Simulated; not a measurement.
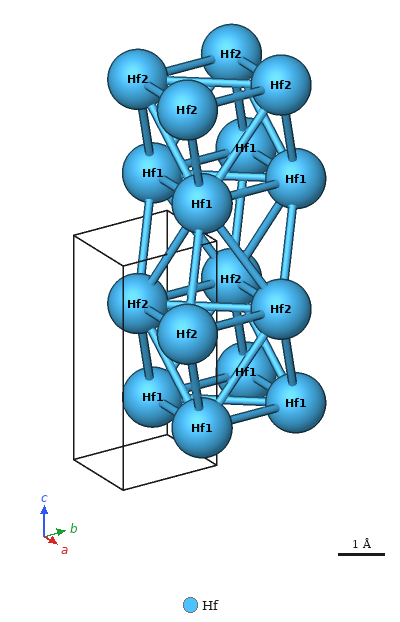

Figure 1. The input geometry (ball-and-stick view of the cell of the calculation, repeated 2 × 2 × 2, seen slightly off an axis; atoms are numbered from 1 in the order of the input). Near neighbours in the crystal (not all of them lie inside the picture): Hf has 12 Hf at 3.13 to 3.20 Å.

**Hf: geometry relaxation (part 1 of 2)**

- system: Hf (P6₃/mmc, 2 atoms in the cell)
- method: DFT, LDA, PAW with the program's default frozen-core files, scalar-relativistic, no spin polarisation

The structure derives from an entry of the Crystallography Open Database. It belongs to a series of runs on one base structure; here: relaxed, PAW files. Figures and captions count atoms from 1; the log counts them from 0 in places.

**Input file**
```yaml
crystal:
  lattice:
    - [3.1967, 0.0, 0.0]
    - [-1.59835, 2.7684234083, 0.0]
    - [0.0, 0.0, 5.0578]
  atoms:
    - { symbol: Hf, position: [0.3333333333, 0.6666666667, 0.25] }
    - { symbol: Hf, position: [0.6666666667, 0.3333333333, 0.75] }
kpoints:
  mp_grid: { grid: [18, 18, 10] }
scf:
  occupations: { method: fermi_dirac, width: 0.05 }
hamiltonian:
  xc: lda
  pseudopotentials: { kind: paw }
output:
  forces: true
  stress: true
relax:
  f_tol: 0.003
  max_steps: 80
  cell: {}
```

Launched with:
```bash
dft run input.yaml --threads 1 --pin off --max-ram 3072MiB --backend cpu --events-out ev --progress --plain --runs-dir out
```

**Output**
```
Engine: dft, aarch64-unknown-linux-gnu
Pseudopotentials: kind: paw
Pseudopotential: Hf, paw, valence charge 26, recommended cutoff 420 eV (normal), Hf.paw
Functional definition: SPW92
  exchange = slater_x
  correlation = pw_c
Crystal: 2 atoms, lattice volume = 44.761 Å³
Basis set: ecut = 420 eV, 881 PW (Γ)
Bands: 32, of which v1, the nominal top of the filled ones, is band 26 counted from 1 (25 counted from 0)
Symmetry: 24 space group operations
Space group: P63/mmc (ITA 194), of the structure as read, at distance tolerance 3.6e-5 Å
k-points: 222 of 3240
Non-local potential: Hf, projectors of the file, l = 0: 3, l = 1: 2, l = 2: 2, l = 3: 3
PAW form: soft (Blöchl's): semilocal exchange-correlation on the pseudo side does not see the compensation charge
PAW frozen core: Hf, regenerated for the run's functional, and the local potential with it (the file was generated under x = pbe(κ = 0.804, μ = 0.2195149727645171), c = pbe(β = 0.06672455060314922))
PAW one-centre angular grid: Hf, 590 points (default); XC on 64 Gauss nodes
Initial density: superposition of atomic densities (neutral atoms: chi_scale 0, normalization atom), corrected by the library's trained network
Initial wavefunctions: pseudopotential atomic-orbital guess
Functional: x = slater, c = lda
SCF iter   1: F=—  HF=-30953.644517 eV  |F-HF|=—  |Δ(HF+E_count)|=         —  Δρ=4.28e-3  dr2=3.41e-3  ethr=1.77e-3  ⟨swp⟩=4.7  Hψ=23581  notcnv=0
preconditioner: auto → Kerker (q_TF=auto, 2.797 Å⁻¹)  [metal: Δε(μ)=0.037 eV  Ē_g=17.571 eV  σ=0.050 eV  W_gap=0.18  n_scr=22 (ndim 8)  ℏωp=38.5 eV  f_vac=0.000  D(μ)=1.48/eV (n_scr^D=8)]
SCF iter   2: F=—  HF=-30953.644457 eV  |F-HF|=—  |Δ(HF+E_count)|=   5.97e-5  Δρ=2.59e-3  dr2=1.43e-3  ethr=6.55e-6  ⟨swp⟩=2.0  Hψ=13006  notcnv=0
SCF iter   3: F=—  HF=-30953.644554 eV  |F-HF|=—  |Δ(HF+E_count)|=   9.64e-5  Δρ=1.14e-3  dr2=4.37e-4  ethr=2.75e-6  ⟨swp⟩=2.0  Hψ=10187  notcnv=0
SCF iter   4: F=—  HF=-30953.644478 eV  |F-HF|=—  |Δ(HF+E_count)|=   7.63e-5  Δρ=2.73e-4  dr2=2.53e-5  ethr=8.40e-7  ⟨swp⟩=2.0  Hψ=11107  notcnv=0
SCF iter   5: F=—  HF=-30953.644468 eV  |F-HF|=—  |Δ(HF+E_count)|=   9.88e-6  Δρ=6.16e-5  dr2=1.19e-6  ethr=4.86e-8  ⟨swp⟩=2.0  Hψ=12981  notcnv=0  defer=1
SCF iter   6: F=—  HF=-30953.644468 eV  |F-HF|=—  |Δ(HF+E_count)|=   1.38e-7  Δρ=1.28e-5  dr2=4.87e-8  ethr=1.92e-10  ⟨swp⟩=4.5  Hψ=35698  notcnv=0
SCF iter   7: F=-30953.644467 eV  HF=-30953.644467 eV  |F-HF|=2.43e-9  |Δ(HF+E_count)|=   1.24e-7  Δρ=4.71e-6  dr2=1.04e-8  ethr=9.37e-11  ⟨swp⟩=5.4  Hψ=27668  notcnv=0
SCF 1 converged in 7 iterations: F = -30953.644467 eV  dr2 = 1.04e-8
  greatest PAW one-centre occupation: 0.998 electrons in one spin orbital (limit 2), on the Hf atom at site 1 (counted from 0), in its partial waves of l = 3
relax step   1: F+E_penalty+E_count = -30953.64446738 eV  Δ(F+E_penalty+E_count) = +0.000e0 eV  max|allowed force component| = 2.868e-16 eV/Å  Δτ_max = 0.0000 Å  P = -7.662 GPa  Ω = 44.761 Å³  (7 SCF iters, dr2 threshold 1.00e-7 eV, accepted)
Crystal: 2 atoms, lattice volume = 38.499 Å³
Basis set: ecut = 420 eV, 749 PW (Γ)
Initial density: handed on by an earlier stage of this run
Initial wavefunctions: those handed on with the density
iter 1 solved again at ethr=5.12e-6 eV; its pass at ethr=3.10e-3 eV (dr2=2.66e-3 eV) is discarded
SCF iter   1: F=—  HF=-30953.624434 eV  |F-HF|=—  |Δ(HF+E_count)|=         —  Δρ=4.28e-3  dr2=3.18e-3  ethr=5.12e-6  ⟨swp⟩=2.0  Hψ=38787  notcnv=0
preconditioner: auto → Kerker (q_TF=auto, 2.868 Å⁻¹)  [metal: Δε(μ)=0.017 eV  Ē_g=17.606 eV  σ=0.050 eV  W_gap=0.09  n_scr=22 (ndim 8)  ℏωp=41.5 eV  f_vac=0.000  D(μ)=1.64/eV (n_scr^D=22)]
SCF iter   2: F=—  HF=-30953.622660 eV  |F-HF|=—  |Δ(HF+E_count)|=   1.77e-3  Δρ=1.69e-3  dr2=4.98e-4  ethr=5.12e-6  ⟨swp⟩=2.0  Hψ=12877  notcnv=0
SCF iter   3: F=—  HF=-30953.622590 eV  |F-HF|=—  |Δ(HF+E_count)|=   6.92e-5  Δρ=9.79e-4  dr2=1.90e-4  ethr=9.58e-7  ⟨swp⟩=2.0  Hψ=12109  notcnv=0
SCF iter   4: F=—  HF=-30953.622717 eV  |F-HF|=—  |Δ(HF+E_count)|=   1.27e-4  Δρ=4.51e-4  dr2=5.82e-5  ethr=3.65e-7  ⟨swp⟩=2.0  Hψ=12869  notcnv=0  defer=3
SCF iter   5: F=—  HF=-30953.622685 eV  |F-HF|=—  |Δ(HF+E_count)|=   3.24e-5  Δρ=6.89e-5  dr2=2.31e-6  ethr=1.12e-7  ⟨swp⟩=2.0  Hψ=12844  notcnv=0  defer=3
SCF iter   6: F=-30953.622685 eV  HF=-30953.622685 eV  |F-HF|=2.14e-7  |Δ(HF+E_count)|=   3.03e-8  Δρ=1.86e-5  dr2=1.91e-7  ethr=3.85e-10  ⟨swp⟩=3.0  Hψ=32213  notcnv=0
SCF 2 converged in 6 iterations: F = -30953.622685 eV  dr2 = 1.91e-7
relax step   2: F+E_penalty+E_count = -30953.62268481 eV  Δ(F+E_penalty+E_count) = +2.178e-2 eV  max|allowed force component| = 7.679e-16 eV/Å  Δτ_max = 0.0000 Å  P = +10.867 GPa  Ω = 38.499 Å³  energy of the carried Pulay correction = +1.309e-3 eV  (6 SCF iters, dr2 threshold 2.00e-7 eV, rejected (line search))
Crystal: 2 atoms, lattice volume = 41.937 Å³
Basis set: ecut = 420 eV, 833 PW (Γ)
iter 1 solved again at ethr=1.94e-6 eV; its pass at ethr=3.10e-3 eV (dr2=1.01e-3 eV) is discarded
SCF iter   1: F=—  HF=-30953.723251 eV  |F-HF|=—  |Δ(HF+E_count)|=         —  Δρ=2.52e-3  dr2=1.27e-3  ethr=1.94e-6  ⟨swp⟩=2.3  Hψ=38615  notcnv=0
preconditioner: auto → Kerker (q_TF=auto, 2.828 Å⁻¹)  [metal: Δε(μ)=0.006 eV  Ē_g=17.661 eV  σ=0.050 eV  W_gap=0.03  n_scr=22 (ndim 8)  ℏωp=39.7 eV  f_vac=0.000  D(μ)=1.51/eV (n_scr^D=10)]
SCF iter   2: F=—  HF=-30953.722560 eV  |F-HF|=—  |Δ(HF+E_count)|=   6.91e-4  Δρ=9.85e-4  dr2=1.62e-4  ethr=1.94e-6  ⟨swp⟩=2.0  Hψ=12873  notcnv=0
SCF iter   3: F=—  HF=-30953.722535 eV  |F-HF|=—  |Δ(HF+E_count)|=   2.46e-5  Δρ=5.58e-4  dr2=5.80e-5  ethr=3.12e-7  ⟨swp⟩=2.0  Hψ=11989  notcnv=0
SCF iter   4: F=—  HF=-30953.722589 eV  |F-HF|=—  |Δ(HF+E_count)|=   5.34e-5  Δρ=2.59e-4  dr2=1.96e-5  ethr=1.12e-7  ⟨swp⟩=2.0  Hψ=12878  notcnv=0
SCF iter   5: F=—  HF=-30953.722572 eV  |F-HF|=—  |Δ(HF+E_count)|=   1.69e-5  Δρ=3.85e-5  dr2=7.96e-7  ethr=3.77e-8  ⟨swp⟩=3.0  Hψ=12929  notcnv=0
SCF iter   6: F=—  HF=-30953.722573 eV  |F-HF|=—  |Δ(HF+E_count)|=   1.02e-6  Δρ=1.07e-5  dr2=7.22e-8  ethr=1.53e-9  ⟨swp⟩=2.0  Hψ=12874  notcnv=0
SCF iter   7: F=—  HF=-30953.722573 eV  |F-HF|=—  |Δ(HF+E_count)|=   3.71e-8  Δρ=1.87e-6  dr2=1.56e-9  ethr=1.39e-10  ⟨swp⟩=2.0  Hψ=11100  notcnv=0
SCF iter   8: F=—  HF=-30953.722573 eV  |F-HF|=—  |Δ(HF+E_count)|=  8.73e-11  Δρ=4.37e-7  dr2=5.84e-11  ethr=3.00e-12  ⟨swp⟩=2.2  Hψ=10804  notcnv=0
SCF iter   9: F=-30953.722573 eV  HF=-30953.722573 eV  |F-HF|=3.64e-12  |Δ(HF+E_count)|=  7.28e-12  Δρ=4.52e-8  dr2=6.52e-13  ethr=1.00e-12  ⟨swp⟩=6.2  Hψ=35183  notcnv=0
SCF 3 converged in 9 iterations: F = -30953.722573 eV  dr2 = 6.52e-13
relax step   3: F+E_penalty+E_count = -30953.72257262 eV  Δ(F+E_penalty+E_count) = -7.811e-2 eV  max|allowed force component| = 1.480e-16 eV/Å  Δτ_max = 0.0000 Å  P = -0.798 GPa  Ω = 41.937 Å³  energy of the carried Pulay correction = +5.669e-4 eV  (9 SCF iters, accepted)
Crystal: 2 atoms, lattice volume = 41.631 Å³
Basis set: ecut = 420 eV, 809 PW (Γ)
iter 1 solved again at ethr=2.67e-8 eV; its pass at ethr=3.10e-3 eV (dr2=1.39e-5 eV) is discarded
SCF iter   1: F=—  HF=-30953.723340 eV  |F-HF|=—  |Δ(HF+E_count)|=         —  Δρ=2.06e-4  dr2=8.10e-6  ethr=2.67e-8  ⟨swp⟩=3.3  Hψ=36356  notcnv=0
preconditioner: auto → Kerker (q_TF=auto, 2.831 Å⁻¹)  [metal: Δε(μ)=0.008 eV  Ē_g=17.599 eV  σ=0.050 eV  W_gap=0.04  n_scr=22 (ndim 8)  ℏωp=39.9 eV  f_vac=0.000  D(μ)=1.51/eV (n_scr^D=10)]
SCF iter   2: F=—  HF=-30953.723336 eV  |F-HF|=—  |Δ(HF+E_count)|=   4.13e-6  Δρ=8.54e-5  dr2=1.46e-6  ethr=1.56e-8  ⟨swp⟩=2.0  Hψ=12872  notcnv=0
SCF iter   3: F=—  HF=-30953.723336 eV  |F-HF|=—  |Δ(HF+E_count)|=   1.39e-7  Δρ=4.84e-5  dr2=5.34e-7  ethr=2.80e-9  ⟨swp⟩=2.0  Hψ=11988  notcnv=0
SCF iter   4: F=-30953.723336 eV  HF=-30953.723336 eV  |F-HF|=1.21e-7  |Δ(HF+E_count)|=   2.59e-7  Δρ=2.19e-5  dr2=1.55e-7  ethr=3.85e-10  ⟨swp⟩=4.9  Hψ=26695  notcnv=0
SCF 4 converged in 4 iterations: F = -30953.723336 eV  dr2 = 1.55e-7
relax step   4: F+E_penalty+E_count = -30953.72333590 eV  Δ(F+E_penalty+E_count) = -7.633e-4 eV  max|allowed force component| = 2.776e-16 eV/Å  Δτ_max = 0.0000 Å  P = +0.075 GPa  Ω = 41.631 Å³  energy of the carried Pulay correction = +6.306e-4 eV  (4 SCF iters, dr2 threshold 2.00e-7 eV, accepted)
Crystal: 2 atoms, lattice volume = 41.656 Å³
iter 1 solved again at ethr=5.84e-11 eV; its pass at ethr=3.10e-3 eV (dr2=3.04e-8 eV) is discarded
SCF iter   1: F=—  HF=-30953.723337 eV  |F-HF|=—  |Δ(HF+E_count)|=         —  Δρ=3.38e-5  dr2=2.87e-7  ethr=5.84e-11  ⟨swp⟩=3.0  Hψ=37793  notcnv=0
eigensolver tolerance schedule calibrated: the retry pair's looser diagonalisation under-reported the residual by θ = 0.89 (0.12/decade); ethr = c·dr2/N_el runs at the constant in force after the calibration composes with the one it found (an armed cap, an earlier calibration), c = 7.5e-2
preconditioner: auto → Kerker (q_TF=auto, 2.831 Å⁻¹)  [metal: Δε(μ)=0.011 eV  Ē_g=17.605 eV  σ=0.050 eV  W_gap=0.05  n_scr=22 (ndim 8)  ℏωp=39.9 eV  f_vac=0.000  D(μ)=1.51/eV (n_scr^D=10)]
SCF iter   2: F=—  HF=-30953.723337 eV  |F-HF|=—  |Δ(HF+E_count)|=   1.43e-7  Δρ=1.44e-5  dr2=5.99e-8  ethr=5.84e-11  ⟨swp⟩=2.0  Hψ=12889  notcnv=0
SCF iter   3: F=—  HF=-30953.723337 eV  |F-HF|=—  |Δ(HF+E_count)|=   3.52e-8  Δρ=4.28e-6  dr2=8.01e-9  ethr=3.32e-11  ⟨swp⟩=5.0  Hψ=28525  notcnv=0
SCF iter   4: F=-30953.723337 eV  HF=-30953.723337 eV  |F-HF|=1.36e-9  |Δ(HF+E_count)|=   4.43e-9  Δρ=2.33e-6  dr2=1.45e-9  ethr=1.15e-11  ⟨swp⟩=4.6  Hψ=25662  notcnv=0
SCF 5 converged in 4 iterations: F = -30953.723337 eV  dr2 = 1.45e-9
relax step   5: F+E_penalty+E_count = -30953.72333706 eV  Δ(F+E_penalty+E_count) = -1.161e-6 eV  max|allowed force component| = 1.665e-16 eV/Å  Δτ_max = 0.0000 Å  P = +0.000 GPa  Ω = 41.656 Å³  energy of the carried Pulay correction = +6.253e-4 eV  (4 SCF iters, dr2 threshold 2.31e-8 eV, accepted)
Initial wavefunctions: pseudopotential atomic-orbital guess (no wavefunctions were taken with the density)
iter 1 solved again at ethr=3.33e-9 eV; its pass at ethr=3.10e-3 eV (dr2=1.73e-6 eV) is discarded
```

Run time: the run behind this (2 atoms in its input) took 62 s of wall time on one thread of Arm Neoverse V2, with a peak memory of 0.5 GiB. The host was shared with other jobs. The program was a development build.
